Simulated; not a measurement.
CH6FNOSi: geometry relaxation

System: CH6FNOSi.
Method: RKS PBE0-D4/def2-SVP.

The input holds or restrains some coordinates. Figures and captions count atoms from 1; the log counts them from 0 in places.

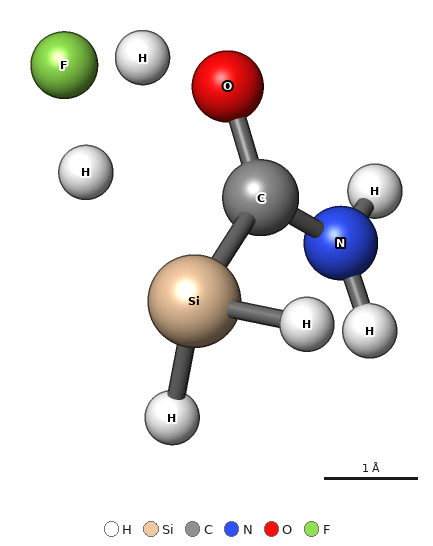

Figure 1. The structure as given in the input (ball-and-stick view, seen at a tilt). Bond lengths as drawn: C–N 1.32 Å, C–O 1.26 Å, C–Si 1.95 Å, H–N 1.00 to 1.01 Å and H–Si 1.47 Å.

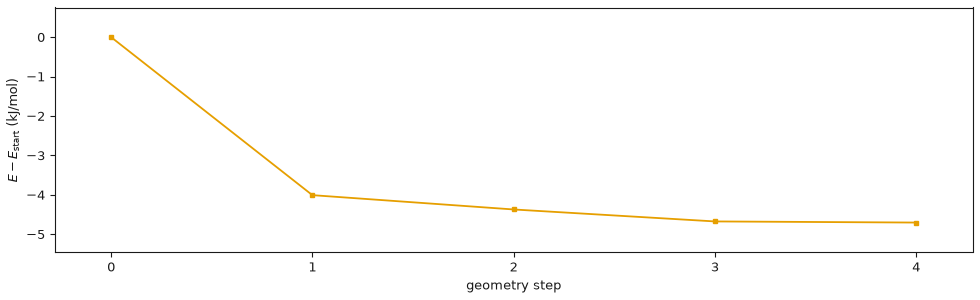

Figure 2. Progress of the restrained relaxation, step by step (the first geometry is step 0 here and step 1 in the log).

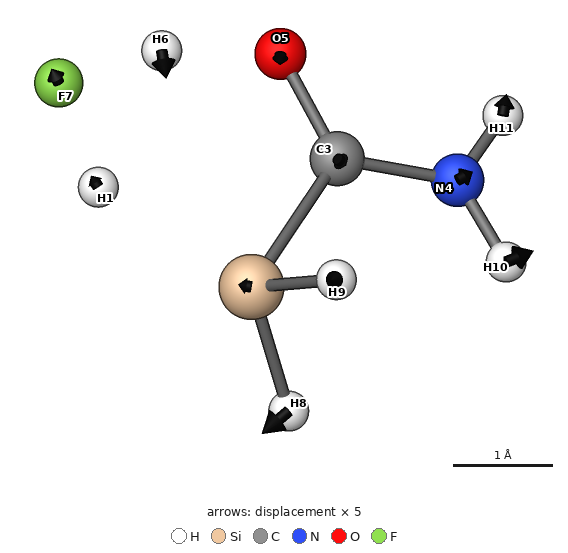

Figure 3. The starting structure with the displacements as black arrows, magnified 5 times (ball-and-stick view, seen at a tilt). The two geometries are laid on each other by the best rigid fit. The largest move after the best rigid fit is that of H8, 0.074 Å. By element the largest moves are H 0.074 Å, N 0.038 Å, F 0.036 Å, C 0.031 Å, Si 0.028 Å, O 0.027 Å. Among the contacts that change: Si2–H8 1.472 → 1.506 Å, Si2–C3 1.948 → 1.970 Å, N4–H10 1.005 → 1.011 Å, C3–N4 1.324 → 1.329 Å. Among the angles that change: Si2–C3–O5 122.0° → 119.5°, Si2–C3–N4 120.5° → 122.9°. After 4 geometry steps the energy has fallen by 4.70 kJ/mol. Largest force component: 0.47 eV/Å at the start, 0.024 eV/Å at the end. (Atoms are counted from 1 in the order of the input.)

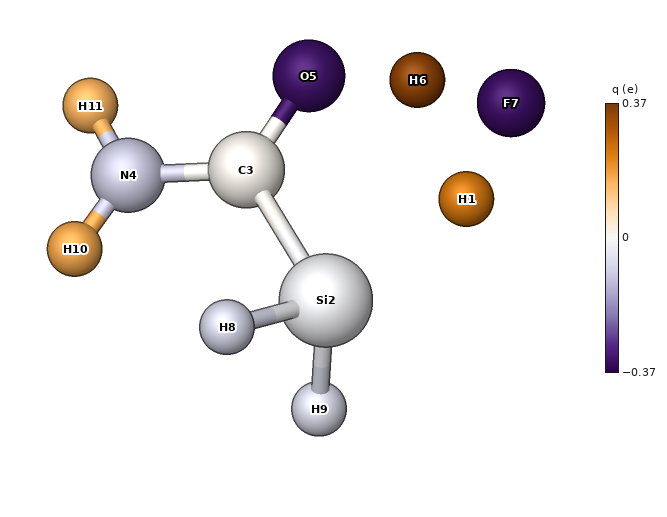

Figure 4. Mulliken charges, as the colour of each atom (ball-and-stick view, seen at a tilt; atoms are numbered from 1 in the order of the input; Mulliken charges depend strongly on the basis). By element: H −0.07 to +0.35, Si −0.02, C +0.01, N −0.10, O −0.33 and F −0.34 e.

These pictures come from the run below.

The input
```yaml
crystal:
  periodic: [false, false, false]
  atoms:
    - {symbol: H, position_ang: [-1.390900, -1.459200, -0.716800]}
    - {symbol: Si, position_ang: [0.390800, -0.949700, -0.939400]}
    - {symbol: C, position_ang: [0.065100, 0.451100, 0.373900]}
    - {symbol: N, position_ang: [0.979600, 1.380000, 0.605700]}
    - {symbol: O, position_ang: [-1.022500, 0.528200, 1.014600]}
    - {symbol: H, position_ang: [-1.857900, -0.346300, 0.614500]}
    - {symbol: F, position_ang: [-2.368500, -1.227200, -0.023900]}
    - {symbol: H, position_ang: [1.024300, -0.183500, -2.025400]}
    - {symbol: H, position_ang: [1.501400, -1.668600, -0.295600]}
    - {symbol: H, position_ang: [1.859400, 1.348400, 0.121400]}
    - {symbol: H, position_ang: [0.819300, 2.126800, 1.271100]}
basis:
  gaussian: {orbitals: def2-SVP}
hamiltonian: {xc: pbe0, dispersion: d4}
relax: {f_tol: 0.04, max_steps: 150, escape_saddle: false, constraints: [{distance: [4, 5]}, {distance: [0, 6]}, {distance: [0, 1]}, {distance: [5, 6]}]}
```

Launch command:
```bash
dft run in.yaml --threads 8 --pin off --events-out ev --progress --plain --max-ram 19148MiB
```

What the program printed
```
Functional definition: PBE0
  name "PBE0"
  cite "Adamo & Barone, J. Chem. Phys. 110, 6158 (1999) doi:10.1063/1.478522"
  cite "Perdew, Burke & Ernzerhof, Phys. Rev. Lett. 77, 3865 (1996) doi:10.1103/PhysRevLett.77.3865"
  parent pbe
  parameter a = 0.25
  parameter kappa = 0.804
  parameter beta = 0.06672455060314922
  exchange = (1 - a)*pbe_x(kappa = kappa, mu = beta*pi^2/3) + a*exact_x
  correlation = pbe_c(beta = beta)
1122 factors; integrals over basis functions are off by at most 2.7e-4 eV
mean field evaluation 1: about -15241.6021 eV, gradient 4.9e1 eV
mean field evaluation 2: about -15239.1139 eV, gradient 6.2e1 eV
mean field evaluation 4: about -15245.8957 eV, gradient 2.9e0 eV
mean field evaluation 8: about -15245.9428 eV, gradient 5.6e-2 eV
mean field evaluation 16: about -15245.9428 eV, gradient 1.1e-5 eV
mean field -15245.94278159 eV, -560.2780631524 hartree, gradient 1.1e-5 eV, S^2 0.000000; 0 other end points of the search recorded, 0 dependent functions left out
the calculation of the forces begins
reference -15245.94280608 eV, -560.2780640524 hartree; 25, 25 occupied and 79, 79 virtual orbitals, 1122 factors
relax step   1: F+E_penalty+E_count = -15246.12422952 eV  Δ(F+E_penalty+E_count) = +0.000e0 eV  max|allowed force component| = 4.682e-1 eV/Å  Δτ_max = 0.0000 Å  (27 SCF iters, accepted)
  distance O 4 - H 5 held at 1.273862 Å   reaction = +1.4457e0 eV/Å
  distance H 0 - F 6 held at 1.220507 Å   reaction = -1.6642e-1 eV/Å
  distance H 0 - Si 1 held at 1.866439 Å   reaction = +1.5593e0 eV/Å
  distance H 5 - F 6 held at 1.201770 Å   reaction = +1.0914e0 eV/Å
these checks for a lower state are left out or cut short: starts, cluster_reference, orbital_swaps, neighbouring_geometries, increment
1122 factors; integrals over basis functions are off by at most 3.5e-4 eV
mean field -15245.98468458 eV, -560.2796030589 hartree, gradient 2.0e-5 eV, S^2 0.000000; 0 other end points of the search recorded, 0 dependent functions left out
the calculation of the forces begins
reference -15245.98470911 eV, -560.2796039603 hartree; 25, 25 occupied and 79, 79 virtual orbitals, 1122 factors
relax step   2: F+E_penalty+E_count = -15246.16576571 eV  Δ(F+E_penalty+E_count) = -4.154e-2 eV  max|allowed force component| = 1.919e-1 eV/Å  Δτ_max = 0.0413 Å  (31 SCF iters, accepted)
  distance O 4 - H 5 held at 1.273862 Å   reaction = +1.4646e0 eV/Å
  distance H 0 - F 6 held at 1.220507 Å   reaction = -2.3822e-1 eV/Å
  distance H 0 - Si 1 held at 1.866439 Å   reaction = +1.2194e0 eV/Å
  distance H 5 - F 6 held at 1.201770 Å   reaction = +1.1032e0 eV/Å
these checks for a lower state are left out or cut short: starts, cluster_reference, orbital_swaps, neighbouring_geometries, increment
1122 factors; integrals over basis functions are off by at most 4.5e-4 eV
mean field -15245.98882439 eV, -560.2797551941 hartree, gradient 1.9e-5 eV, S^2 0.000000; 0 other end points of the search recorded, 0 dependent functions left out
the calculation of the forces begins
reference -15245.98884888 eV, -560.2797560940 hartree; 25, 25 occupied and 79, 79 virtual orbitals, 1122 factors
relax step   3: F+E_penalty+E_count = -15246.16953023 eV  Δ(F+E_penalty+E_count) = -3.765e-3 eV  max|allowed force component| = 2.072e-1 eV/Å  Δτ_max = 0.0435 Å  (30 SCF iters, accepted)
  distance O 4 - H 5 held at 1.273862 Å   reaction = +1.4747e0 eV/Å
  distance H 0 - F 6 held at 1.220507 Å   reaction = -2.4483e-1 eV/Å
  distance H 0 - Si 1 held at 1.866439 Å   reaction = +1.0238e0 eV/Å
  distance H 5 - F 6 held at 1.201770 Å   reaction = +1.1360e0 eV/Å
these checks for a lower state are left out or cut short: starts, cluster_reference, orbital_swaps, neighbouring_geometries, increment
1122 factors; integrals over basis functions are off by at most 4.4e-4 eV
mean field evaluation 32: about -15245.9627 eV, gradient 9.4e-3 eV
mean field -15245.99197559 eV, -560.2798709986 hartree, gradient 2.0e-5 eV, S^2 0.000000; 0 other end points of the search recorded, 0 dependent functions left out
the calculation of the forces begins
reference -15245.99200010 eV, -560.2798718990 hartree; 25, 25 occupied and 79, 79 virtual orbitals, 1122 factors
relax step   4: F+E_penalty+E_count = -15246.17267598 eV  Δ(F+E_penalty+E_count) = -3.146e-3 eV  max|allowed force component| = 4.860e-2 eV/Å  Δτ_max = 0.0199 Å  (31 SCF iters, accepted)
  distance O 4 - H 5 held at 1.273862 Å   reaction = +1.4731e0 eV/Å
  distance H 0 - F 6 held at 1.220507 Å   reaction = -2.4718e-1 eV/Å
  distance H 0 - Si 1 held at 1.866439 Å   reaction = +1.0596e0 eV/Å
  distance H 5 - F 6 held at 1.201770 Å   reaction = +1.1357e0 eV/Å
these checks for a lower state are left out or cut short: starts, cluster_reference, orbital_swaps, neighbouring_geometries, increment
1122 factors; integrals over basis functions are off by at most 4.3e-4 eV
mean field -15245.99225330 eV, -560.2798812041 hartree, gradient 1.8e-5 eV, S^2 0.000000; 0 other end points of the search recorded, 0 dependent functions left out
the calculation of the forces begins
reference -15245.99227780 eV, -560.2798821046 hartree; 25, 25 occupied and 79, 79 virtual orbitals, 1122 factors
relax step   5: F+E_penalty+E_count = -15246.17297241 eV  Δ(F+E_penalty+E_count) = -2.964e-4 eV  max|allowed force component| = 2.366e-2 eV/Å  Δτ_max = 0.0057 Å  (25 SCF iters, accepted)
  distance O 4 - H 5 held at 1.273862 Å   reaction = +1.4695e0 eV/Å
  distance H 0 - F 6 held at 1.220507 Å   reaction = -2.4920e-1 eV/Å
  distance H 0 - Si 1 held at 1.866439 Å   reaction = +1.0744e0 eV/Å
  distance H 5 - F 6 held at 1.201770 Å   reaction = +1.1316e0 eV/Å
1122 factors; integrals over basis functions are off by at most 4.3e-4 eV
mean field -15245.99225330 eV, -560.2798812041 hartree, gradient 1.8e-5 eV, S^2 0.000000; 1 other end points of the search recorded, 0 dependent functions left out
the calculation of the forces begins
reference -15245.99227780 eV, -560.2798821046 hartree; 25, 25 occupied and 79, 79 virtual orbitals, 1122 factors
Total energy: -15246.17299691 eV, -560.2865234092 hartree
Atom 0 at    -1.413430    -1.466097    -0.702197 Å, force     1.227400     0.245747    -0.276866 eV/Å
Atom 1 at     0.367117    -0.962485    -0.946378 Å, force    -1.021627    -0.291502     0.142196 eV/Å
Atom 2 at     0.078121     0.478250     0.365303 Å, force     0.001984     0.017610     0.017537 eV/Å
Atom 3 at     0.992066     1.404919     0.631955 Å, force     0.023660    -0.011808    -0.019527 eV/Å
Atom 4 at    -1.017710     0.540131     0.991301 Å, force    -0.918579    -1.032807    -0.500654 eV/Å
Atom 5 at    -1.817999    -0.357157     0.570427 Å, force     0.383497     0.197671    -0.050336 eV/Å
Atom 6 at    -2.388492    -1.246856    -0.001609 Å, force     0.336552     0.884212     0.681239 eV/Å
Atom 7 at     1.005503    -0.216684    -2.088231 Å, force    -0.004739    -0.003140     0.001045 eV/Å
Atom 8 at     1.505890    -1.701436    -0.294280 Å, force    -0.001273     0.006025    -0.005599 eV/Å
Atom 9 at     1.886671     1.390809     0.161803 Å, force    -0.005988     0.003783     0.008599 eV/Å
Atom 10 at     0.802364     2.136605     1.312005 Å, force    -0.020887    -0.015790     0.002366 eV/Å
Dipole moment:     0.663178     0.670731     0.207627 e Å
```

Trajectory as extended XYZ (Å, eV, eV/Å), 5 frames, from step=1 to step=5
```
11
Properties=species:S:1:pos:R:3:forces:R:3 step=1 energy=-15246.12423
H    -1.3909   -1.4592   -0.7168    1.2553   0.3039  -0.2540
Si    0.3908   -0.9497   -0.9394   -1.8393  -0.5967   0.1523
C     0.0651    0.4511    0.3739   -0.2539   0.1858   0.1645
N     0.9796    1.3800    0.6057    0.0735   0.1136   0.1061
O    -1.0225    0.5282    1.0146   -0.9299  -0.9687  -0.4051
H    -1.8579   -0.3463    0.6145    0.7843   0.0889  -0.3868
F    -2.3685   -1.2272   -0.0239    0.0473   0.7823   0.8046
H     1.0243   -0.1835   -2.0254    0.2468   0.3106  -0.4615
H     1.5014   -1.6686   -0.2956    0.4682  -0.3152   0.2748
H     1.8594    1.3484    0.1214    0.2582   0.0047  -0.1258
H     0.8193    2.1268    1.2711   -0.1104   0.0907   0.1309
11
Properties=species:S:1:pos:R:3:forces:R:3 step=2 energy=-15246.16577
H    -1.4091   -1.4660   -0.7195    1.2596   0.2892  -0.2262
Si    0.3739   -0.9599   -0.9395   -1.2687  -0.3553   0.0611
C     0.0697    0.4725    0.3638    0.0024   0.0381   0.1919
N     0.9871    1.3979    0.6194    0.0552   0.0291  -0.0337
O    -1.0161    0.5307    1.0069   -0.9722  -0.9898  -0.4893
H    -1.8271   -0.3588    0.5900    0.5134   0.1779  -0.1840
F    -2.3794   -1.2381   -0.0151    0.2114   0.8290   0.7403
H     1.0117   -0.1959   -2.0564    0.0863   0.0531  -0.1467
H     1.4995   -1.6950   -0.2842    0.1359  -0.0713   0.0742
H     1.8738    1.3779    0.1370    0.0451   0.0100  -0.0223
H     0.8161    2.1348    1.2977   -0.0683  -0.0098   0.0349
11
Properties=species:S:1:pos:R:3:forces:R:3 step=3 energy=-15246.16953
H    -1.4137   -1.4632   -0.6979    1.1966   0.2384  -0.3046
Si    0.3657   -0.9601   -0.9508   -0.9199  -0.3279   0.2223
C     0.0826    0.4671    0.3794   -0.0650   0.2072  -0.1592
N     0.9911    1.4039    0.6332    0.0645  -0.0579   0.0104
O    -1.0200    0.5394    0.9929   -0.8588  -1.1019  -0.4668
H    -1.8179   -0.3589    0.5698    0.3573   0.2175  -0.0272
F    -2.3930   -1.2453   -0.0028    0.3840   0.8775   0.6753
H     1.0118   -0.2157   -2.0951   -0.0504  -0.0118   0.0755
H     1.5068   -1.6988   -0.2950   -0.0404   0.0019  -0.0505
H     1.8867    1.3868    0.1628   -0.0411  -0.0005   0.0388
H     0.8001    2.1449    1.3037   -0.0270  -0.0424  -0.0138
11
Properties=species:S:1:pos:R:3:forces:R:3 step=4 energy=-15246.17268
H    -1.4132   -1.4647   -0.6998    1.2154   0.2388  -0.2917
Si    0.3672   -0.9622   -0.9475   -1.0032  -0.2835   0.1450
C     0.0765    0.4789    0.3645    0.0256   0.0224   0.0486
N     0.9911    1.4054    0.6317    0.0249  -0.0151  -0.0327
O    -1.0178    0.5381    0.9939   -0.9108  -1.0291  -0.5290
H    -1.8187   -0.3572    0.5700    0.3799   0.1943  -0.0335
F    -2.3901   -1.2467   -0.0014    0.3529   0.8873   0.6759
H     1.0111   -0.2164   -2.0878   -0.0212  -0.0125   0.0128
H     1.5056   -1.7042   -0.2954   -0.0191   0.0205  -0.0069
H     1.8847    1.3920    0.1589   -0.0194   0.0047   0.0160
H     0.8037    2.1370    1.3130   -0.0251  -0.0277  -0.0045
11
Properties=species:S:1:pos:R:3:forces:R:3 step=5 energy=-15246.17297
H    -1.4134   -1.4661   -0.7022    1.2274   0.2457  -0.2769
Si    0.3671   -0.9625   -0.9464   -1.0216  -0.2915   0.1422
C     0.0781    0.4783    0.3653    0.0020   0.0176   0.0175
N     0.9921    1.4049    0.6320    0.0237  -0.0118  -0.0195
O    -1.0177    0.5401    0.9913   -0.9186  -1.0328  -0.5007
H    -1.8180   -0.3572    0.5704    0.3835   0.1977  -0.0503
F    -2.3885   -1.2469   -0.0016    0.3366   0.8842   0.6812
H     1.0055   -0.2167   -2.0882   -0.0047  -0.0031   0.0010
H     1.5059   -1.7014   -0.2943   -0.0013   0.0060  -0.0056
H     1.8867    1.3908    0.1618   -0.0060   0.0038   0.0086
H     0.8024    2.1366    1.3120   -0.0209  -0.0158   0.0024
```

Key numbers

```csv
quantity,value
outcome,converged under the restraints of the input
total energy,−15246.1730 eV
mean-field energy,−15245.9923 eV
dispersion energy,−0.1807 eV
SCF solution under orbital rotations,stable
"largest force (length of the vector) at the end, held atoms and coordinates included",1.470 eV/Å
dipole moment,4.64 D
hardware,"8 threads of AMD EPYC, 31 GiB of memory available, shared host"
wall time,2.4 s (CPU time 14 s)
peak memory,0.26 GiB
```
